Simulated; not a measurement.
**Run report: GaBSiH$_{5}$I, molecular dynamics (part 1 of 2)**

System: GaBSiH$_{5}$I.
Method: RKS r2SCAN-d3bjatm/def2-SVP.

The geometry comes from this level: PBE0-D4/def2-TZVP. Figures and captions count atoms from 1; the log counts them from 0 in places.

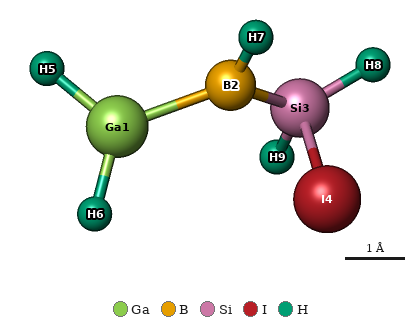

*The starting structure (ball-and-stick view, seen at a tilt; atoms are numbered from 1 in the order of the input). Sticks mark near contacts.*

Bond lengths as drawn: B–Ga 2.07 Å, B–H 1.20 Å, B–Si 1.95 Å, Ga–H 1.57 to 1.58 Å, H–Si 1.48 Å and I–Si 2.51 Å.

Input:
```yaml
crystal:
  periodic: [false, false, false]
  atoms:
    - {symbol: Ga, position_ang: [-0.348074, 1.621621, -1.009264]}
    - {symbol: B, position_ang: [0.326492, 0.417118, 0.527537]}
    - {symbol: Si, position_ang: [0.526754, -1.516521, 0.357017]}
    - {symbol: I, position_ang: [-1.650052, -0.955282, 1.475113]}
    - {symbol: H, position_ang: [0.687502, 2.519105, -1.795962]}
    - {symbol: H, position_ang: [-1.845255, 1.693449, -1.491858]}
    - {symbol: H, position_ang: [0.788483, 0.863896, 1.537410]}
    - {symbol: H, position_ang: [1.312397, -2.373665, 1.278650]}
    - {symbol: H, position_ang: [0.201743, -2.269721, -0.878642]}
basis:
  gaussian: {orbitals: def2-SVP}
hamiltonian: {xc: {name: r2SCAN}, dispersion: d3bjatm}
md: {timestep: 1 fs, n_steps: 20, ensemble: nve, temperature: 700, initial_velocities: maxwell_boltzmann, seed: 982}
```

Launch command:
```bash
dft run in.yaml --threads 4 --pin off --events-out ev --progress --plain --max-ram 10444MiB
```

The program's output:
```
Functional definition: r2SCAN
  name "r2SCAN"
  cite "Furness, Kaplan, Ning, Perdew & Sun, J. Phys. Chem. Lett. 11, 8208 (2020) doi:10.1021/acs.jpclett.0c02405"
  cite "Furness, Kaplan, Ning, Perdew & Sun, J. Phys. Chem. Lett. 11, 9248 (2020) doi:10.1021/acs.jpclett.0c03077"
  parent r2scan
  parameter k0 = 0.174
  parameter k1 = 0.065
  parameter a1 = 4.9479
  exchange = r2scan_x(k0 = k0, k1 = k1, a1 = a1)
  correlation = r2scan_c
1311 factors; their error is unknown
mean field evaluation 1: about -69100.3922 eV, gradient 4.3e1 eV
mean field evaluation 2: about -69094.0006 eV, gradient 6.0e1 eV
mean field evaluation 4: about -69105.7073 eV, gradient 3.4e0 eV
mean field evaluation 8: about -69105.7433 eV, gradient 5.6e-2 eV
mean field evaluation 16: about -69105.6845 eV, gradient 2.4e-5 eV
mean field -69105.68451267 eV, -2539.5870643253 hartree, gradient 2.5e-5 eV, S^2 0.000000; 0 other end points of the search recorded, 0 dependent functions left out
the calculation of the forces begins
reference -69105.68452505 eV, -2539.5870647802 hartree; 40, 40 occupied and 75, 75 virtual orbitals, 1311 factors
md step     0: t =     0.00 fs  T =   700.0 K  F+E_penalty+E_count = -69105.75485414 eV  E_kin = 0.633374 eV  conserved = -69105.12148014 eV  (27 SCF iters)
these checks for a lower state are left out or cut short: starts, cluster_reference, orbital_swaps, neighbouring_geometries, increment
1311 factors; their error is unknown
mean field -69105.63191619 eV, -2539.5851314402 hartree, gradient 1.0e-5 eV, S^2 0.000000; 0 other end points of the search recorded, 0 dependent functions left out
[... from here on the field's lines of each further geometry are left out, up to the last ...]
md step     1: t =     1.00 fs  T =   644.9 K  F+E_penalty+E_count = -69105.70211574 eV  E_kin = 0.583480 eV  conserved = -69105.11863571 eV  (30 SCF iters, 3 dispersion substeps)
md step     2: t =     2.00 fs  T =   551.1 K  F+E_penalty+E_count = -69105.61290348 eV  E_kin = 0.498666 eV  conserved = -69105.11423755 eV  (30 SCF iters, 3 dispersion substeps)
md step     3: t =     3.00 fs  T =   482.8 K  F+E_penalty+E_count = -69105.55021774 eV  E_kin = 0.436878 eV  conserved = -69105.11333971 eV  (30 SCF iters, 3 dispersion substeps)
md step     4: t =     4.00 fs  T =   456.4 K  F+E_penalty+E_count = -69105.52874376 eV  E_kin = 0.412992 eV  conserved = -69105.11575131 eV  (30 SCF iters, 3 dispersion substeps)
md step     5: t =     5.00 fs  T =   440.7 K  F+E_penalty+E_count = -69105.51579196 eV  E_kin = 0.398714 eV  conserved = -69105.11707769 eV  (30 SCF iters, 3 dispersion substeps)
md step     6: t =     6.00 fs  T =   413.0 K  F+E_penalty+E_count = -69105.48994771 eV  E_kin = 0.373662 eV  conserved = -69105.11628603 eV  (30 SCF iters, 3 dispersion substeps)
md step     7: t =     7.00 fs  T =   381.1 K  F+E_penalty+E_count = -69105.45992381 eV  E_kin = 0.344818 eV  conserved = -69105.11510545 eV  (30 SCF iters, 3 dispersion substeps)
md step     8: t =     8.00 fs  T =   361.9 K  F+E_penalty+E_count = -69105.44224337 eV  E_kin = 0.327442 eV  conserved = -69105.11480132 eV  (30 SCF iters, 3 dispersion substeps)
md step     9: t =     9.00 fs  T =   360.6 K  F+E_penalty+E_count = -69105.44180931 eV  E_kin = 0.326321 eV  conserved = -69105.11548854 eV  (30 SCF iters, 3 dispersion substeps)
md step    10: t =    10.00 fs  T =   367.4 K  F+E_penalty+E_count = -69105.44901295 eV  E_kin = 0.332390 eV  conserved = -69105.11662255 eV  (30 SCF iters, 3 dispersion substeps)
md step    11: t =    11.00 fs  T =   364.9 K  F+E_penalty+E_count = -69105.44767485 eV  E_kin = 0.330204 eV  conserved = -69105.11747093 eV  (30 SCF iters, 3 dispersion substeps)
md step    12: t =    12.00 fs  T =   341.4 K  F+E_penalty+E_count = -69105.42635976 eV  E_kin = 0.308898 eV  conserved = -69105.11746141 eV  (30 SCF iters, 3 dispersion substeps)
md step    13: t =    13.00 fs  T =   300.2 K  F+E_penalty+E_count = -69105.38783880 eV  E_kin = 0.271664 eV  conserved = -69105.11617510 eV  (30 SCF iters, 3 dispersion substeps)
md step    14: t =    14.00 fs  T =   267.3 K  F+E_penalty+E_count = -69105.35548273 eV  E_kin = 0.241830 eV  conserved = -69105.11365260 eV  (30 SCF iters, 3 dispersion substeps)
md step    15: t =    15.00 fs  T =   283.8 K  F+E_penalty+E_count = -69105.36900901 eV  E_kin = 0.256780 eV  conserved = -69105.11222899 eV  (30 SCF iters, 3 dispersion substeps)
md step    16: t =    16.00 fs  T =   367.2 K  F+E_penalty+E_count = -69105.44734017 eV  E_kin = 0.332276 eV  conserved = -69105.11506410 eV  (29 SCF iters, 3 dispersion substeps)
md step    17: t =    17.00 fs  T =   473.0 K  F+E_penalty+E_count = -69105.54763370 eV  E_kin = 0.427958 eV  conserved = -69105.11967541 eV  (30 SCF iters, 3 dispersion substeps)
md step    18: t =    18.00 fs  T =   530.1 K  F+E_penalty+E_count = -69105.60071308 eV  E_kin = 0.479626 eV  conserved = -69105.12108701 eV  (28 SCF iters, 3 dispersion substeps)
md step    19: t =    19.00 fs  T =   510.8 K  F+E_penalty+E_count = -69105.58113968 eV  E_kin = 0.462153 eV  conserved = -69105.11898709 eV  (30 SCF iters, 3 dispersion substeps)
the calculation of the forces begins
reference -69105.44723169 eV, -2539.5783444101 hartree; 40, 40 occupied and 75, 75 virtual orbitals, 1311 factors
1311 factors; their error is unknown
mean field evaluation 192: about -69105.4472 eV, gradient 2.7e-5 eV
mean field -69105.44721922 eV, -2539.5783439518 hartree, gradient 1.2e-5 eV, S^2 0.000000; 1 other end points of the search recorded, 0 dependent functions left out
the calculation of the forces begins
reference -69105.44723169 eV, -2539.5783444101 hartree; 40, 40 occupied and 75, 75 virtual orbitals, 1311 factors
md step    20: t =    20.00 fs  T =   443.1 K  F+E_penalty+E_count = -69105.51683438 eV  E_kin = 0.400958 eV  conserved = -69105.11587651 eV  (28 SCF iters, 3 dispersion substeps)
```

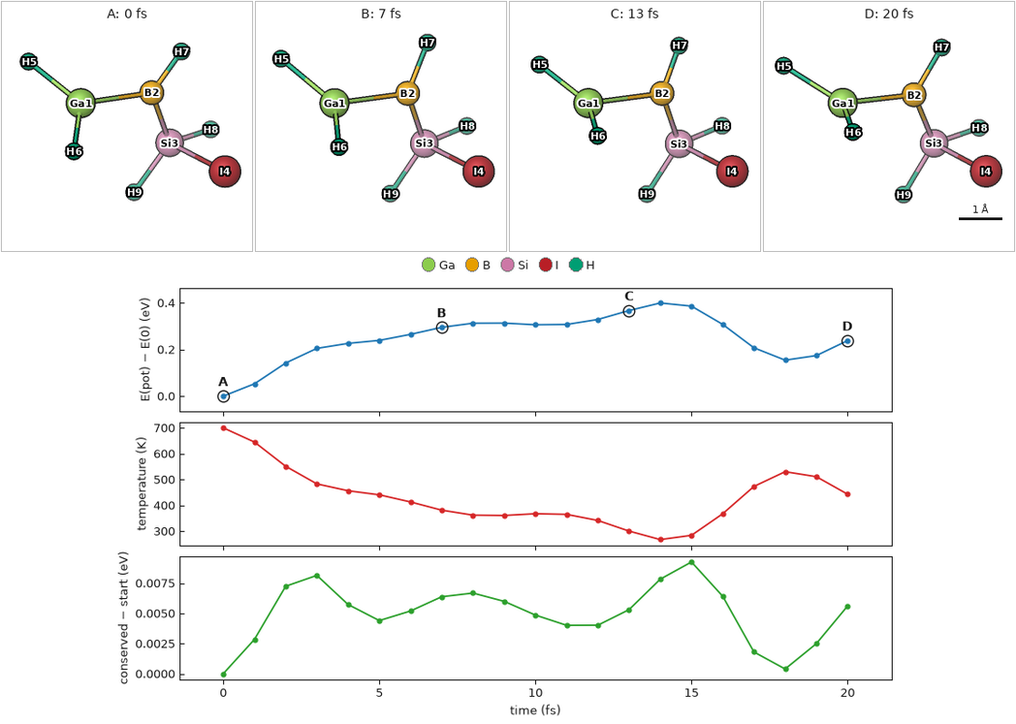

*Frames of the molecular dynamics (ball-and-stick, seen at a tilt) above the curves, on which the letters mark them.*

The trajectory kept here has 21 frames over 20 fs. The temperature starts at 700 K, ranges from 267 to 700 K and averages 386 K over the second half. The potential energy ends 0.238 eV above its first value. The conserved quantity stays within 0.0093 eV. After an unweighted best fit of the last frame on the first, the root-mean-square displacement is 0.25 Å, and H6 has moved furthest (0.55 Å).

```
Total energy: -69105.51684685 eV, -2539.5809027200 hartree
Atom 0 at    -0.375684     1.645768    -1.010165 Å, force     0.106093     0.745914     0.326684 eV/Å
Atom 1 at     0.320737     0.356267     0.513931 Å, force     0.756923     0.198946     0.387449 eV/Å
Atom 2 at     0.587631    -1.620578     0.409660 Å, force     0.016735     0.380340     0.301570 eV/Å
Atom 3 at    -1.648998    -0.941375     1.459859 Å, force     0.028692    -0.061162     0.048619 eV/Å
Atom 4 at     0.680324     2.474560    -1.993230 Å, force    -0.712918    -0.623025     0.470951 eV/Å
Atom 5 at    -1.934877     2.145036    -0.931426 Å, force     0.722268    -0.285065    -0.294914 eV/Å
Atom 6 at     0.911950     0.883641     1.529371 Å, force    -0.762104    -0.579460    -1.081507 eV/Å
Atom 7 at     1.329503    -2.413821     1.448605 Å, force    -0.086329     0.107892    -0.112613 eV/Å
Atom 8 at     0.300620    -2.525616    -0.741778 Å, force    -0.069360     0.115620    -0.046239 eV/Å
Dipole moment:     0.131959    -0.421395     0.012311 e Å
```

Trajectory as extended XYZ (Å, eV, eV/Å), 21 frames, from step=0 to step=20:
```
9
Properties=species:S:1:pos:R:3:forces:R:3 step=0 time_fs=0.0 energy=-69105.75485 temperature=700.0
Ga   -0.3481    1.6216   -1.0093    0.0267   0.0012   0.0034
B     0.3265    0.4171    0.5275   -0.0991   0.0924  -0.2902
Si    0.5268   -1.5165    0.3570    0.1517   0.0036  -0.1000
I    -1.6501   -0.9553    1.4751   -0.2687  -0.0324   0.1402
H     0.6875    2.5191   -1.7960   -0.0435  -0.0272   0.0198
H    -1.8453    1.6934   -1.4919    0.0601   0.0002   0.0135
H     0.7885    0.8639    1.5374    0.1334   0.1380   0.2361
H     1.3124   -2.3737    1.2787    0.0711  -0.0903   0.0907
H     0.2017   -2.2697   -0.8786   -0.0317  -0.0854  -0.1135
9
Properties=species:S:1:pos:R:3:forces:R:3 step=1 time_fs=1.0 energy=-69105.70212 temperature=644.9
Ga   -0.3492    1.6228   -1.0100   -0.0850   0.2117  -0.1434
B     0.3254    0.4149    0.5376   -0.4807  -0.3382  -1.3037
Si    0.5289   -1.5229    0.3590    0.1924   0.1131  -0.0113
I    -1.6499   -0.9546    1.4742   -0.2320  -0.0056   0.1559
H     0.7150    2.5394   -1.8065   -0.3574  -0.2814   0.1960
H    -1.8923    1.7140   -1.4516    0.4773  -0.0046   0.0645
H     0.8069    0.8712    1.4884    0.4927   0.4906   1.1155
H     1.3201   -2.3658    1.2923    0.0396  -0.0948   0.0608
H     0.2119   -2.2859   -0.8708   -0.0468  -0.0906  -0.1343
9
Properties=species:S:1:pos:R:3:forces:R:3 step=2 time_fs=2.0 energy=-69105.61290 temperature=551.1
Ga   -0.3504    1.6239   -1.0108   -0.1892   0.3714  -0.2107
B     0.3238    0.4123    0.5464   -0.7700  -0.6690  -2.0000
Si    0.5311   -1.5293    0.3610    0.2384   0.1868   0.0698
I    -1.6498   -0.9540    1.4733   -0.1971   0.0196   0.1714
H     0.7390    2.5570   -1.8151   -0.5973  -0.4721   0.3223
H    -1.9348    1.7346   -1.4108    0.8103  -0.0149   0.0778
H     0.8301    0.8832    1.4501    0.7633   0.7442   1.6826
H     1.3282   -2.3589    1.3065   -0.0037  -0.0864   0.0152
H     0.2216   -2.3030   -0.8641   -0.0546  -0.0796  -0.1285
9
Properties=species:S:1:pos:R:3:forces:R:3 step=3 time_fs=3.0 energy=-69105.55022 temperature=482.8
Ga   -0.3516    1.6252   -1.0115   -0.2748   0.4787  -0.2064
B     0.3216    0.4092    0.5535   -0.7607  -0.7095  -2.1002
Si    0.5335   -1.5356    0.3631    0.2854   0.2235   0.1369
I    -1.6497   -0.9533    1.4724   -0.1665   0.0408   0.1862
H     0.7573    2.5701   -1.8206   -0.7599  -0.5987   0.3986
H    -1.9696    1.7550   -1.3692    1.0454  -0.0270   0.0601
H     0.8606    0.9024    1.4279    0.7395   0.7160   1.6614
H     1.3363   -2.3528    1.3209   -0.0527  -0.0710  -0.0391
H     0.2307   -2.3208   -0.8588   -0.0556  -0.0527  -0.0976
9
Properties=species:S:1:pos:R:3:forces:R:3 step=4 time_fs=4.0 energy=-69105.52874 temperature=456.4
Ga   -0.3529    1.6264   -1.0124   -0.3369   0.5359  -0.1411
B     0.3187    0.4055    0.5587   -0.4146  -0.4344  -1.6803
Si    0.5359   -1.5419    0.3651    0.3279   0.2317   0.1865
I    -1.6496   -0.9526    1.4715   -0.1411   0.0566   0.1993
H     0.7684    2.5775   -1.8223   -0.8497  -0.6666   0.4290
H    -1.9943    1.7751   -1.3270    1.1843  -0.0385   0.0200
H     0.8981    0.9283    1.4215    0.3818   0.3839   1.1279
H     1.3439   -2.3474    1.3349   -0.1002  -0.0555  -0.0933
H     0.2394   -2.3392   -0.8543   -0.0515  -0.0132  -0.0481
9
Properties=species:S:1:pos:R:3:forces:R:3 step=5 time_fs=5.0 energy=-69105.51579 temperature=440.7
Ga   -0.3542    1.6278   -1.0132   -0.3744   0.5436  -0.0222
B     0.3154    0.4013    0.5624    0.0978  -0.0076  -1.0810
Si    0.5384   -1.5480    0.3673    0.3607   0.2277   0.2188
I    -1.6496   -0.9519    1.4707   -0.1200   0.0669   0.2103
H     0.7713    2.5785   -1.8199   -0.8709  -0.6800   0.4159
H    -2.0077    1.7949   -1.2846    1.2328  -0.0474  -0.0347
H     0.9393    0.9580    1.4260   -0.1418  -0.0904   0.4215
H     1.3505   -2.3425    1.3480   -0.1396  -0.0460  -0.1389
H     0.2475   -2.3576   -0.8503   -0.0446   0.0332   0.0103
```

The run behind this (9 atoms in its input) took 62 s (wall time) on 4 threads of Arm Neoverse V2. The host was shared, so the time is rough. The program was a development build.
